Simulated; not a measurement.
Geometry relaxation of SiH3Cl

SiH3Cl, computed with RKS PBE0-D4/def2-TZVP.

Figures and captions count atoms from 1; the log counts them from 0 in places.

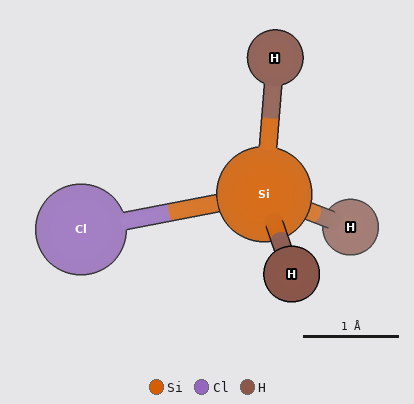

**Figure 1.** The input geometry (ball-and-stick view, seen at a tilt). Bond lengths as drawn: Cl–Si 2.06 Å and H–Si 1.48 Å.

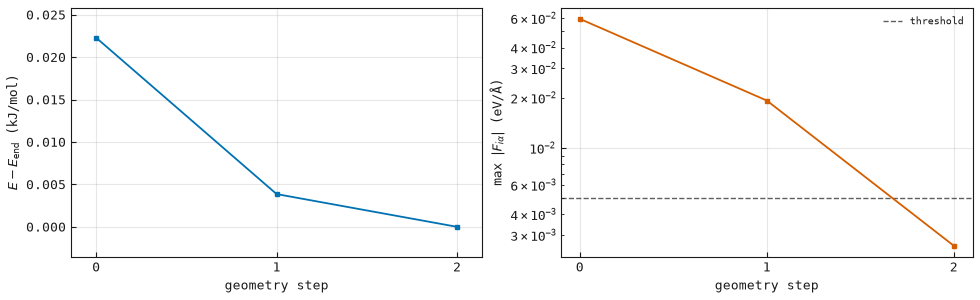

**Figure 2.** Progress of the relaxation, step by step (the first geometry is step 0 here and step 1 in the log). The atom that moves furthest after the best rigid fit is Si1 (0.004 Å). By element the largest moves are Si 0.004 Å, H 0.003 Å, Cl 0.003 Å. After 2 geometry steps the energy has fallen by 0.02 kJ/mol. The largest force component goes from 0.059 to 0.0026 eV/Å. (Atoms are counted from 1 in the order of the input.)

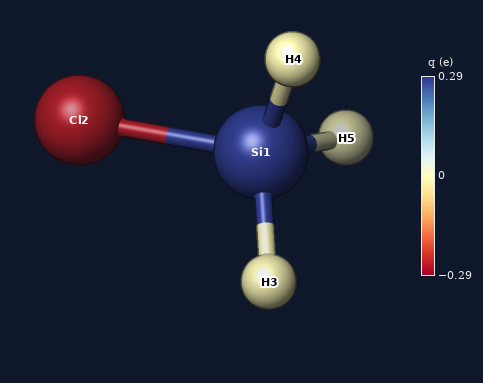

**Figure 3.** Mulliken charges, as the colour of each atom (ball-and-stick view, seen at a tilt; atoms are numbered from 1 in the order of the input; Mulliken charges depend strongly on the basis). By element: Si +0.28, Cl −0.25 and H −0.01 e.

These pictures come from the run below.

### The input
```yaml
crystal:
  periodic: [false, false, false]
  atoms:
    - {symbol: Si, position_ang: [0.150028, -0.028461, 1.845508]}
    - {symbol: Cl, position_ang: [-0.183666, -0.505880, 3.816692]}
    - {symbol: H, position_ang: [1.603485, 0.172795, 1.653045]}
    - {symbol: H, position_ang: [-0.598250, 1.209453, 1.531603]}
    - {symbol: H, position_ang: [-0.334368, -1.152636, 1.010823]}
basis:
  gaussian: {orbitals: def2-TZVP}
hamiltonian: {xc: pbe0, dispersion: d4}
relax: {f_tol: 0.005, max_steps: 200}
```

Launch command:
```bash
dft run in.yaml --threads 4 --pin off --events-out ev --progress --plain --max-ram 9574MiB
```

### Output
```
Functional definition: PBE0
  name "PBE0"
  cite "Adamo & Barone, J. Chem. Phys. 110, 6158 (1999) doi:10.1063/1.478522"
  cite "Perdew, Burke & Ernzerhof, Phys. Rev. Lett. 77, 3865 (1996) doi:10.1103/PhysRevLett.77.3865"
  parent pbe
  parameter a = 0.25
  parameter kappa = 0.804
  parameter beta = 0.06672455060314922
  exchange = (1 - a)*pbe_x(kappa = kappa, mu = beta*pi^2/3) + a*exact_x
  correlation = pbe_c(beta = beta)
668 factors; their error is unknown
mean field evaluation 1: about -20442.9754 eV, gradient 1.0e1 eV
mean field evaluation 2: about -20443.1893 eV, gradient 6.3e0 eV
mean field evaluation 4: about -20443.2635 eV, gradient 1.5e-1 eV
mean field evaluation 8: about -20443.3340 eV, gradient 2.1e-2 eV
mean field -20443.33396396 eV, -751.2786661860 hartree, gradient 1.6e-5 eV, S^2 0.000000; 0 other end points of the search recorded, 0 dependent functions left out
the calculation of the forces begins
reference -20443.33399038 eV, -751.2786671569 hartree; 17, 17 occupied and 75, 75 virtual orbitals, 668 factors
relax step   1: F+E_penalty+E_count = -20443.39628290 eV  Δ(F+E_penalty+E_count) = +0.000e0 eV  max|allowed force component| = 5.945e-2 eV/Å  Δτ_max = 0.0000 Å  (21 SCF iters, accepted)
these checks for a lower state are left out or cut short: starts, cluster_reference, orbital_swaps, neighbouring_geometries, increment
668 factors; their error is unknown
mean field evaluation 16: about -20443.2637 eV, gradient 1.9e-4 eV
mean field -20443.33416532 eV, -751.2786735857 hartree, gradient 4.6e-5 eV, S^2 0.000000; 0 other end points of the search recorded, 0 dependent functions left out
the calculation of the forces begins
reference -20443.33419172 eV, -751.2786745562 hartree; 17, 17 occupied and 75, 75 virtual orbitals, 668 factors
relax step   2: F+E_penalty+E_count = -20443.39647365 eV  Δ(F+E_penalty+E_count) = -1.908e-4 eV  max|allowed force component| = 1.924e-2 eV/Å  Δτ_max = 0.0056 Å  (25 SCF iters, accepted)
these checks for a lower state are left out or cut short: starts, cluster_reference, orbital_swaps, neighbouring_geometries, increment
668 factors; their error is unknown
mean field -20443.33419796 eV, -751.2786747854 hartree, gradient 5.9e-5 eV, S^2 0.000000; 0 other end points of the search recorded, 0 dependent functions left out
the calculation of the forces begins
reference -20443.33422437 eV, -751.2786757559 hartree; 17, 17 occupied and 75, 75 virtual orbitals, 668 factors
relax step   3: F+E_penalty+E_count = -20443.39651430 eV  Δ(F+E_penalty+E_count) = -4.065e-5 eV  max|allowed force component| = 2.591e-3 eV/Å  Δτ_max = 0.0020 Å  (18 SCF iters, accepted)
668 factors; their error is unknown
mean field evaluation 32: about -20443.3342 eV, gradient 1.1e-1 eV
mean field -20443.33419796 eV, -751.2786747854 hartree, gradient 5.9e-5 eV, S^2 0.000000; 1 other end points of the search recorded, 0 dependent functions left out
the calculation of the forces begins
reference -20443.33422437 eV, -751.2786757559 hartree; 17, 17 occupied and 75, 75 virtual orbitals, 668 factors
Total energy: -20443.39654071 eV, -751.2809658392 hartree
Atom 0 at     0.148169    -0.031345     1.848295 Å, force    -0.000338    -0.000495     0.001895 eV/Å
Atom 1 at    -0.183293    -0.504765     3.818947 Å, force     0.000346     0.000406    -0.002591 eV/Å
Atom 2 at     1.601366     0.173861     1.651761 Å, force     0.000360     0.000143     0.000186 eV/Å
Atom 3 at    -0.595861     1.208892     1.530866 Å, force    -0.000126     0.000287     0.000116 eV/Å
Atom 4 at    -0.333151    -1.151372     1.007802 Å, force    -0.000242    -0.000342     0.000394 eV/Å
Dipole moment:     0.042331     0.060463    -0.251694 e Å
```

### Trajectory as extended XYZ (Å, eV, eV/Å), 3 frames, from step=1 to step=3
```
5
Properties=species:S:1:pos:R:3:forces:R:3 step=1 energy=-20443.39628
Si    0.1500   -0.0285    1.8455   -0.0389  -0.0594   0.0505
Cl   -0.1837   -0.5059    3.8167    0.0079   0.0133  -0.0183
H     1.6035    0.1728    1.6530    0.0089   0.0128  -0.0127
H    -0.5982    1.2095    1.5316    0.0092   0.0119  -0.0111
H    -0.3344   -1.1526    1.0108    0.0130   0.0215  -0.0085
5
Properties=species:S:1:pos:R:3:forces:R:3 step=2 energy=-20443.39647
Si    0.1477   -0.0322    1.8491   -0.0001   0.0009   0.0010
Cl   -0.1830   -0.5042    3.8208    0.0009   0.0004  -0.0192
H     1.6003    0.1741    1.6514    0.0076  -0.0025   0.0037
H    -0.5949    1.2084    1.5305   -0.0066   0.0026   0.0034
H    -0.3327   -1.1509    1.0059   -0.0018  -0.0014   0.0111
5
Properties=species:S:1:pos:R:3:forces:R:3 step=3 energy=-20443.39651
Si    0.1482   -0.0313    1.8483   -0.0003  -0.0005   0.0019
Cl   -0.1833   -0.5048    3.8189    0.0003   0.0004  -0.0026
H     1.6014    0.1739    1.6518    0.0004   0.0001   0.0002
H    -0.5959    1.2089    1.5309   -0.0001   0.0003   0.0001
H    -0.3332   -1.1514    1.0078   -0.0002  -0.0003   0.0004
```

### Results in brief

```tsv
quantity	value
outcome	converged
total energy	−20443.3965 eV
mean-field energy	−20443.3342 eV
dispersion energy	−0.0623 eV
SCF solution under orbital rotations	stable
largest force (length of the vector) at the end	0.003 eV/Å
dipole moment	1.26 D
hardware	4 threads of Intel Xeon, 31 GiB of memory available, shared host
wall time	1.2 s (CPU time 3.9 s)
peak memory	0.55 GiB
```
